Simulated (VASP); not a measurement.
# FeGe: formation energy of interstitial Li, part 4 of 6

How easily does interstitial Li form in FeGe? The host is relaxed first, then a supercell is run with and without the defect. The start is a cell from a database of measured crystal structures.

VASP 6.6.1, plane waves and PAW; the level of theory is named at each step.

So far. Step 3 (Relax the host again, on a new basis): The start already met the threshold, so nothing moved. Step 4 (The supercell without the defect): The host is treated as a metal, as its relaxation found a gap under 0.3 eV or none, and only the neutral defect is run.

The database entry behind the starting cell differs from later determinations by our own check (about 0.2 % short), so it need not match the best structure at ambient conditions.

**5. Reference Li**

This step: PBEsol; plane waves and PAW (Li) (VASP 6.6.1).

System of this step: Li. It takes space group Im-3m (No. 229, cubic). Conventional cell: a = 3.490 Å, b = 3.490 Å, c = 3.490 Å, α = 90.00°, β = 90.00°, γ = 90.00°. Nearest to Li lie 8 Li at 3.02 Å.

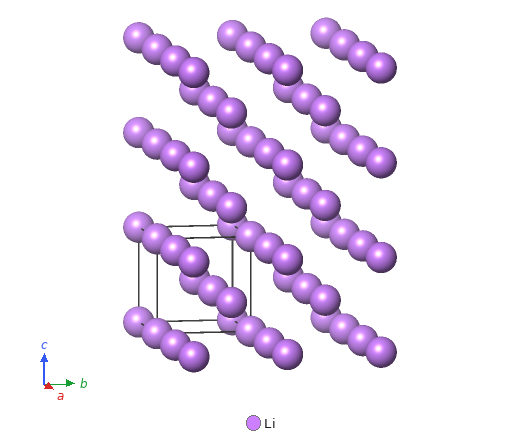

The cell of this step (lithium purple). 3×2×3 conventional cells are drawn. Some periodic images of atoms are drawn too.

The reference for Li is its crystal, relaxed at the cutoff of the large cell.

File INCAR:

```
SYSTEM = Li
PREC = Normal
ENCUT = 300
EDIFF = 1E-05
NELM = 120
ISMEAR = 1
SIGMA = 0.1
LREAL = Auto
ALGO = Fast
GGA = PS
NBANDS = 6
LORBIT = 11
LWAVE = .FALSE.
LCHARG = .FALSE.
KPAR = 4
LASPH = .TRUE.
IBRION = 2
NSW = 25
ISIF = 3
EDIFFG = -0.02
POTIM = 0.4
```

File POSCAR:

```
Li
1.0
   -1.7450000000      1.7450000000      1.7450000000
    1.7450000000     -1.7450000000      1.7450000000
    1.7450000000      1.7450000000     -1.7450000000
Li
1
Direct
    0.0000000000      0.0000000000      0.0000000000
```

File KPOINTS:

```
Automatic mesh
0
Gamma
11 11 11
0 0 0
```

The projector-augmented-wave data sets are Li (PBE family, release 64).

Started as:

```console
$ mpirun -np 4 vasp_std
```

Log:

```text
[banner, memory and clock lines left out]
running    4 mpi-ranks, on    1 nodes
 distrk:  each k-point on    1 cores,    4 groups
 distr:  one band on    1 cores,    1 groups

 POSCAR found type information on POSCAR Li
 POSCAR found :  1 types and       1 ions
|                                                                             |
|               ----> ADVICE to this user running VASP <----                  |
|                                                                             |
|     You have a (more or less) 'small supercell' and for smaller cells       |
|     it is recommended to use the reciprocal-space projection scheme!        |
|     The real-space optimization is not efficient for small cells and it     |
|     is also less accurate ...                                               |
|     Therefore, set LREAL=.FALSE. in the INCAR file.                         |
|                                                                             |

 [... a notice as in an earlier step ...]

 LDA part: xc-table for (Slater+PW92), standard interpolation
 POSCAR, INCAR and KPOINTS ok, starting setup
 FFT: planning ... GRIDC
 FFT: planning ... GRID_SOFT
 FFT: planning ... GRID
 WAVECAR not read
 entering main loop
       N       E                     dE             d eps       ncg     rms          rms(c)
DAV:   1    -0.188109487559E+01   -0.18811E+01   -0.13808E+02   852   0.313E+01
DAV:   2    -0.196106860044E+01   -0.79974E-01   -0.66918E-01   936   0.313E+00
DAV:   3    -0.196132279579E+01   -0.25420E-03   -0.25420E-03   756   0.134E-01
DAV:   4    -0.196132289979E+01   -0.10400E-06   -0.10399E-06   894   0.244E-03
DAV:   5    -0.196132289984E+01   -0.42455E-10   -0.49046E-10   720   0.458E-05    0.138E-01
RMM:   6    -0.196051012694E+01    0.81277E-03   -0.18384E-05   657   0.173E-02    0.902E-02
RMM:   7    -0.196001470171E+01    0.49543E-03   -0.57177E-05   664   0.336E-02    0.410E-03
RMM:   8    -0.196000470206E+01    0.99997E-05   -0.30211E-06   424   0.106E-02
   1 F= -.19600047E+01 E0= -.19597495E+01  d E =-.196000E+01
 curvature:   0.00 expect dE= 0.000E+00 dE for cont linesearch  0.000E+00
 trial: gam= 0.00000 g(F)=  0.344E-67 g(S)=  0.551E-03 ort = 0.000E+00 (trialstep = 0.100E+01)
 search vector abs. value=  0.551E-03
 bond charge predicted
       N       E                     dE             d eps       ncg     rms          rms(c)
DAV:   1    -0.196049600830E+01   -0.48131E-03   -0.17913E-04   738   0.443E-02    0.226E-03
RMM:   2    -0.196049598650E+01    0.21800E-07   -0.12299E-06   266   0.612E-03
   2 F= -.19604960E+01 E0= -.19602376E+01  d E =-.491284E-03
[...]
3 F= -.19614234E+01 E0= -.19611558E+01  d E =-.141872E-02
[...]
4 F= -.19602082E+01 E0= -.19599248E+01  d E =-.203505E-03
 curvature:  13.73 expect dE= 0.829E-02 dE for cont linesearch  0.829E-02
 ZBRENT: bracketing found
 ZBRENT: interpolating
 opt :   5.3216  next Energy=    -1.961531 (dE=-0.153E-02)
 bond charge predicted
       N       E                     dE             d eps       ncg     rms          rms(c)
DAV:   1    -0.196155572244E+01   -0.13405E-02   -0.39607E-03   678   0.213E-01    0.114E-02
RMM:   2    -0.196154626073E+01    0.94617E-05   -0.34970E-05   556   0.333E-02
   5 F= -.19615463E+01 E0= -.19612748E+01  d E =-.154156E-02
 curvature:  -0.18 expect dE=-0.440E-07 dE for cont linesearch -0.440E-07
 trial: gam=-0.02072 g(F)=  0.229E-67 g(S)=  0.247E-06 ort = 0.117E-04 (trialstep = 0.186E+01)
 search vector abs. value=  0.211E-09
 reached required accuracy - stopping structural energy minimisation
```

Run time: 7.4 s. Hardware: 4 MPI ranks of Intel Xeon Platinum 8488C (Sapphire Rapids), shared host; peak memory 0.38 GiB.

From OUTCAR (step 5):

```text
   k-points           NKPTS =     56   k-points in BZ     NKDIM =     56   number of bands    NBANDS=      6

   ENCUT  =  300.0 eV  22.05 Ry    4.70 a.u.   4.27  4.27  4.27*2*pi/ulx,y,z

   NELECT =       1.0000    total number of electrons

 E-fermi :   0.3951

 k-point     1 :       0.0000    0.0000    0.0000
  band No.  band energies     occupation
      1      -3.1698      2.00000
      2      15.1014      0.00000
      3      15.1015      0.00000
      4      15.1015      0.00000
      5      19.6812      0.00000
      6      19.6812      0.00000

  Total       -0.0014597     -0.0014597     -0.0014597     -0.0000000     -0.0000000      0.0000000
  in kB       -0.1148441     -0.1148441     -0.1148441     -0.0000000     -0.0000000      0.0000000
  external PRESSURE =      -0.1148441 kB  Pullay stress =       0.0000000 kB

 POSITION                                       TOTAL-FORCE (eV/Angst)
 -----------------------------------------------------------------------------------
      0.00000      0.00000      0.00000         0.000000      0.000000      0.000000
 -----------------------------------------------------------------------------------
    total drift:                               -0.000000      0.000000      0.000000

  FREE ENERGIE OF THE ION-ELECTRON SYSTEM (eV)
  ---------------------------------------------------
  free  energy   TOTEN  =        -1.9615462607 eV

  energy  without entropy=       -1.9607317927  energy(sigma->0) =       -1.96127477

[... 1 part as in an earlier step ...]

[... 15 further parts left out ...]
```

CONTCAR:

```
Li
   1.00000000000000
    -1.7202820720960577    1.7202820720960577    1.7202820720960577
     1.7202820720960577   -1.7202820720960577    1.7202820720960577
     1.7202820720960577    1.7202820720960577   -1.7202820720960577
  Li
     1
Direct
     0.0000000000000000    0.0000000000000000    0.0000000000000000
```

This run has no spin polarisation. Its electron count is odd, so without a moment it is a metal by construction. The run keeps the 48 symmetry operations of its start, so it cannot find a distortion of lower symmetry.

The steps of the relaxation:

```
step  energy less that of the first step (eV)  largest force (eV/Å)  pressure (GPa)  volume (Å³)
   1                                   0.0000                0.0000           -0.52        21.25
   2                                  -0.0005                0.0000           -0.41        21.08
   3                                  -0.0014                0.0000           -0.16        20.58
   4                                  -0.0002                0.0000            0.59        19.60
   5                                  -0.0015                0.0000           -0.01        20.36
```

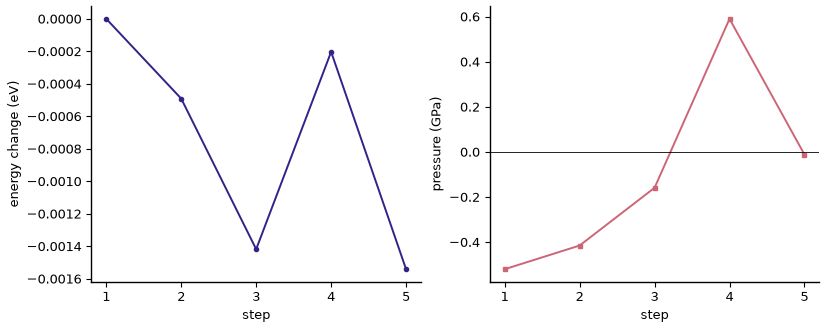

Energy and pressure along the relaxation.

```
conventional cell, symmetrised  before  after  change
                         a (Å)   3.490  3.441  -1.4 %
                         b (Å)   3.490  3.441  -1.4 %
                         c (Å)   3.490  3.441  -1.4 %
              volume (Å³/atom)   21.25  20.36  -4.2 %
```

Final coordinates:

```cif
data_structure
_symmetry_space_group_name_H-M 'P 1'
_symmetry_Int_Tables_number 1
_cell_length_a 2.9796
_cell_length_b 2.9796
_cell_length_c 2.9796
_cell_angle_alpha 109.471
_cell_angle_beta 109.471
_cell_angle_gamma 109.471
_cell_volume 20.36
loop_
_atom_site_label
_atom_site_type_symbol
_atom_site_fract_x
_atom_site_fract_y
_atom_site_fract_z
_atom_site_occupancy
Li1 Li 0.00000 0.00000 0.00000 1
```

Numbers from this step:

| Quantity | Value |
| --- | --- |
| electrons | 1 |
| free energy (TOTEN) | -1.962 eV |
| energy at zero smearing | -1.961 eV |
| Fermi energy | 0.3951 eV |

The run ended after 5 ionic steps, 0.002 eV below its first step, once forces and stress met EDIFFG = -0.02.

Energy at zero smearing: -1.96127 eV.

**6. Reference Fe**

This step: PBEsol, spin-polarised from a ferromagnetic start (one magnetic atom a cell); plane waves and PAW (Fe) (VASP 6.6.1).

System of this step: Fe. It takes space group Im-3m (No. 229, cubic). The conventional cell has a = 2.870 Å, b = 2.870 Å, c = 2.870 Å, α = 90.00°, β = 90.00°, γ = 90.00°. Fe has 8 Fe at 2.49 Å nearest.

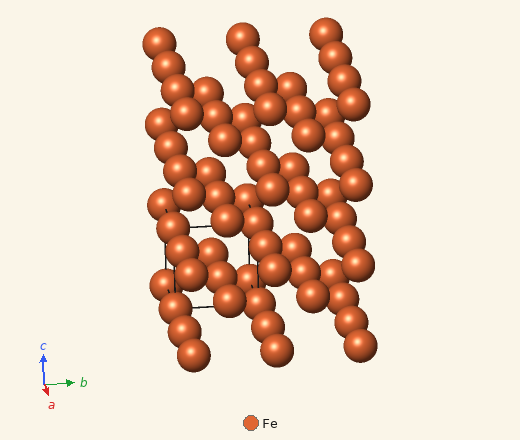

The cell of this step (iron orange). 3×2×3 conventional cells are drawn. Some periodic images of atoms are drawn too.

Fe is not exchanged here; its energy serves the host's formation enthalpy.

Changes to INCAR since step 5:

```diff
@@ -1,2 +1,2 @@
-SYSTEM = Li
+SYSTEM = Fe
 PREC = Normal
@@ -10,3 +10,7 @@
 GGA = PS
-NBANDS = 6
+NBANDS = 12
+ISPIN = 2
+MAGMOM = 2.5
+LASPH = .TRUE.
+LMAXMIX = 4
 LORBIT = 11
@@ -15,3 +19,2 @@
 KPAR = 4
-LASPH = .TRUE.
 IBRION = 2
```

File POSCAR:

```
Fe
1.0
   -1.4350000000      1.4350000000      1.4350000000
    1.4350000000     -1.4350000000      1.4350000000
    1.4350000000      1.4350000000     -1.4350000000
Fe
1
Direct
    0.0000000000      0.0000000000      0.0000000000
```

File KPOINTS:

```
Automatic mesh
0
Gamma
13 13 13
0 0 0
```

PAW data sets: Fe (PBE family, release 64).

Started as:

```console
$ mpirun -np 4 vasp_std
```

Log:

```text
[banner, memory and clock lines left out]
running    4 mpi-ranks, on    1 nodes
 distrk:  each k-point on    1 cores,    4 groups
 distr:  one band on    1 cores,    1 groups

 POSCAR found type information on POSCAR Fe
 POSCAR found :  1 types and       1 ions
 [... a notice as in an earlier step ...]

 [... a notice as in an earlier step ...]

 LDA part: xc-table for (Slater+PW92), standard interpolation
 POSCAR, INCAR and KPOINTS ok, starting setup
 FFT: planning ... GRIDC
 FFT: planning ... GRID_SOFT
 FFT: planning ... GRID
 WAVECAR not read
 entering main loop
       N       E                     dE             d eps       ncg     rms          rms(c)
DAV:   1     0.116628843597E+02    0.11663E+02   -0.27961E+03  4488   0.516E+02
DAV:   2    -0.969577553367E+01   -0.21359E+02   -0.19469E+02  4192   0.101E+02
DAV:   3    -0.100793728092E+02   -0.38360E+00   -0.38293E+00  4732   0.158E+01
DAV:   4    -0.100805531678E+02   -0.11804E-02   -0.11803E-02  4476   0.790E-01
DAV:   5    -0.100805599609E+02   -0.67931E-05   -0.67938E-05  4664   0.620E-02    0.114E+01
RMM:   6    -0.896629003027E+01    0.11143E+01   -0.24688E+00  4032   0.183E+01    0.663E+00
RMM:   7    -0.888816410605E+01    0.78126E-01   -0.14707E-01  4032   0.488E+00    0.374E+00
RMM:   8    -0.887652091013E+01    0.11643E-01   -0.84553E-03  4032   0.689E-01    0.129E+00
RMM:   9    -0.886905989935E+01    0.74610E-02   -0.12801E-03  4031   0.255E-01    0.372E-01
RMM:  10    -0.886849157153E+01    0.56833E-03   -0.42343E-04  4031   0.247E-01    0.825E-02
RMM:  11    -0.886853586552E+01   -0.44294E-04   -0.62577E-05  3960   0.790E-02    0.596E-02
RMM:  12    -0.886854010176E+01   -0.42362E-05   -0.12727E-05  3119   0.328E-02
   1 F= -.88685401E+01 E0= -.88684844E+01  d E =-.886854E+01  mag=     2.2274
 curvature:   0.00 expect dE= 0.000E+00 dE for cont linesearch  0.000E+00
 trial: gam= 0.00000 g(F)=  0.375E-63 g(S)=  0.172E+00 ort = 0.000E+00 (trialstep = 0.100E+01)
 search vector abs. value=  0.172E+00
 bond charge predicted
       N       E                     dE             d eps       ncg     rms          rms(c)
DAV:   1    -0.104419383781E+02   -0.15734E+01   -0.27796E+01  4572   0.721E+01    0.124E+01
RMM:   2    -0.896623572214E+01    0.14757E+01   -0.13519E+00  4032   0.144E+01    0.871E+00
RMM:   3    -0.893854582154E+01    0.27690E-01   -0.56075E-02  4032   0.291E+00    0.409E+00
RMM:   4    -0.891897017695E+01    0.19576E-01   -0.64436E-03  4033   0.688E-01    0.827E-01
RMM:   5    -0.890612575234E+01    0.12844E-01   -0.33233E-03  4032   0.589E-01    0.256E-01
RMM:   6    -0.890612890765E+01   -0.31553E-05   -0.81320E-04  4043   0.301E-01    0.949E-02
RMM:   7    -0.890612768764E+01    0.12200E-05   -0.13694E-04  4042   0.103E-01    0.479E-02
RMM:   8    -0.890612590035E+01    0.17873E-05   -0.23603E-05  3690   0.448E-02
   2 F= -.89061259E+01 E0= -.89060854E+01  d E =-.375858E-01  mag=     1.9978
 trial-energy change:   -0.037586  1 .order   -0.025564   -0.172287    0.121160
 step:   0.6435(harm=  0.5871)  dis= 0.00000  next Energy=    -8.927178 (dE=-0.586E-01)
 bond charge predicted
       N       E                     dE             d eps       ncg     rms          rms(c)
DAV:   1    -0.913993838381E+01   -0.23381E+00   -0.37878E+00  4356   0.290E+01    0.452E+00
RMM:   2    -0.894806204706E+01    0.19188E+00   -0.23982E-01  4032   0.580E+00    0.411E+00
RMM:   3    -0.893200836152E+01    0.16054E-01   -0.14181E-02  4032   0.150E+00    0.149E+00
RMM:   4    -0.892963804176E+01    0.23703E-02   -0.11694E-03  4032   0.352E-01    0.411E-01
RMM:   5    -0.892768332515E+01    0.19547E-02   -0.74115E-04  4029   0.282E-01    0.725E-02
RMM:   6    -0.892770729243E+01   -0.23967E-04   -0.97890E-05  4048   0.888E-02    0.273E-02
RMM:   7    -0.892771312088E+01   -0.58285E-05   -0.14660E-05  3385   0.303E-02
   3 F= -.89277131E+01 E0= -.89273696E+01  d E =-.591730E-01  mag=     2.0679
 curvature:  -0.29 expect dE=-0.864E-05 dE for cont linesearch -0.864E-05
 trial: gam= 0.00000 g(F)=  0.103E-62 g(S)=  0.300E-04 ort =-0.227E-02 (trialstep = 0.929E+00)
 search vector abs. value=  0.300E-04
 reached required accuracy - stopping structural energy minimisation
```

Run time: 15 s. Hardware: 4 MPI ranks; peak memory 0.42 GiB.

Parts of OUTCAR (step 6):

```text
   k-points           NKPTS =     84   k-points in BZ     NKDIM =     84   number of bands    NBANDS=     12

   ENCUT  =  300.0 eV  22.05 Ry    4.70 a.u.   3.51  3.51  3.51*2*pi/ulx,y,z

   NELECT =       8.0000    total number of electrons

 E-fermi :   6.2963

 spin component 1
 k-point     1 :       0.0000    0.0000    0.0000
  band No.  band energies     occupation
    ...
      2       3.8421      1.00000
      3       3.8421      1.00000
      4       3.8421      1.00000
      5       5.2016      1.00000
      6       5.2016      1.00000
      7      31.6685      0.00000
      8      31.6685      0.00000
      9      31.6685      0.00000
     10      37.1438      0.00000
     11      37.1438      0.00000
    ...

 k-point     2 :       0.0769    0.0000    0.0000
  band No.  band energies     occupation
    ...
      2       3.7687      1.00000
      3       3.8343      1.00000
      4       3.9850      1.00000
      5       5.1301      1.00000
      6       5.2076      1.00000
      7      30.1897      0.00000
      8      31.3151      0.00000
      9      31.5411      0.00000
     10      36.3942      0.00000
     11      37.1666      0.00000
    ...

  Total        0.0160908      0.0160908      0.0160908      0.0000000     -0.0000000     -0.0000000
  in kB        2.3919622      2.3919622      2.3919622      0.0000000     -0.0000000     -0.0000000
  external PRESSURE =       2.3919622 kB  Pullay stress =       0.0000000 kB

 POSITION                                       TOTAL-FORCE (eV/Angst)
 -----------------------------------------------------------------------------------
      0.00000      0.00000      0.00000        -0.000000      0.000000     -0.000000
 -----------------------------------------------------------------------------------
    total drift:                                0.000000      0.000000     -0.000000

  FREE ENERGIE OF THE ION-ELECTRON SYSTEM (eV)
  ---------------------------------------------------
  free  energy   TOTEN  =        -8.9277131209 eV

  energy  without entropy=       -8.9266825192  energy(sigma->0) =       -8.92736959

 magnetization (x)
# of ion       s       p       d       tot
------------------------------------------
    1       -0.012  -0.051   2.111   2.048

[... 3 parts as in an earlier step ...]

[... 18 further parts left out ...]
```

The cell holds one magnetic atom, so no antiferromagnetic order fits into it. After so large a change of volume the plane waves of the start cell no longer fit, so the final stress carries a basis-set error.

The steps of the relaxation:

```
step  energy less that of the first step (eV)  largest force (eV/Å)  pressure (GPa)  volume (Å³)
   1                                   0.0000                0.0000          -16.53        11.82
   2                                  -0.0376                0.0000           13.44        10.23
   3                                  -0.0592                0.0000            0.24        10.78
```

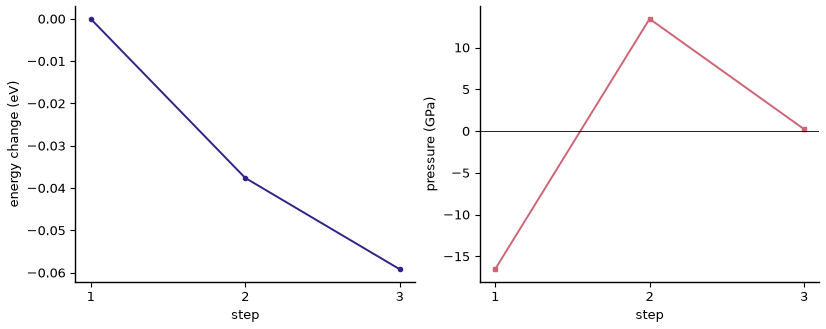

Energy and pressure along the relaxation.

```
conventional cell, symmetrised  before  after  change
                         a (Å)   2.870  2.783  -3.0 %
                         b (Å)   2.870  2.783  -3.0 %
                         c (Å)   2.870  2.783  -3.0 %
              volume (Å³/atom)   11.82  10.78  -8.8 %
```

The relaxed structure:

```xyz
1
Lattice="-1.3915 1.3915 1.3915 1.3915 -1.3915 1.3915 1.3915 1.3915 -1.3915" Properties=species:S:1:pos:R:3 pbc="T T T"
Fe    0.0000    0.0000    0.0000
```

Numbers from this step:

| Item | Value |
| --- | --- |
| electronic cycles | 27 |
| electrons | 8 |
| free energy (TOTEN) | -8.928 eV |
| energy at zero smearing | -8.927 eV |
| Fermi energy | 6.296 eV |
| moment of the cell, from the last line of the log | 2.07 μB |

Spin moment in the PAW sphere by atom:

```
atom  spin moment in the PAW sphere (μB)
 Fe1                                2.05
```

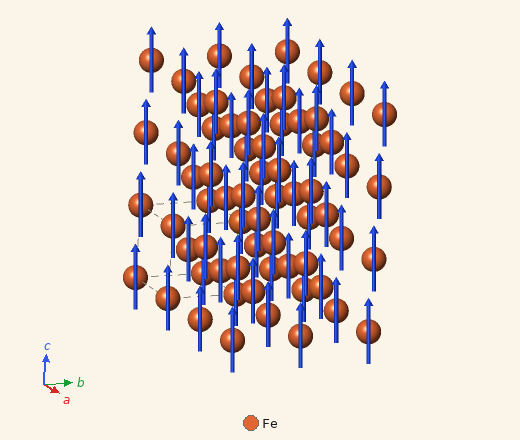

Spin moment in the PAW sphere as arrows, the longest 2.05 μB. Up and down stand for the sign. Arrows give size and sign along the axis of quantisation, drawn up and down the page. 3×2×3 conventional cells are drawn. Some periodic images of atoms are drawn too.

The run ended after 3 ionic steps, 0.059 eV below its first step, once forces and stress met EDIFFG = -0.02.

Energy at zero smearing: -8.92737 eV.

(Continued in part 5 of 6.)

[Lines on the potential files, build, host, timing and source positions are cut from VASP's logs without a mark.]

[Logs are printed without paths, hosts, clocks, repeated set-up lines and the standing remarks that a program may print on its own settings, such as how far it seeks lower states.]

[Hosts, paths, dates, database ids (printed as entryN), source tags and the programs' standing remarks are cut or masked in the printed files.]

[Runs that stopped without an error message from VASP are left out.]

[In band tables of VASP the shares of atoms and orbitals are scaled to a sum of 1 inside the atoms' spheres.]
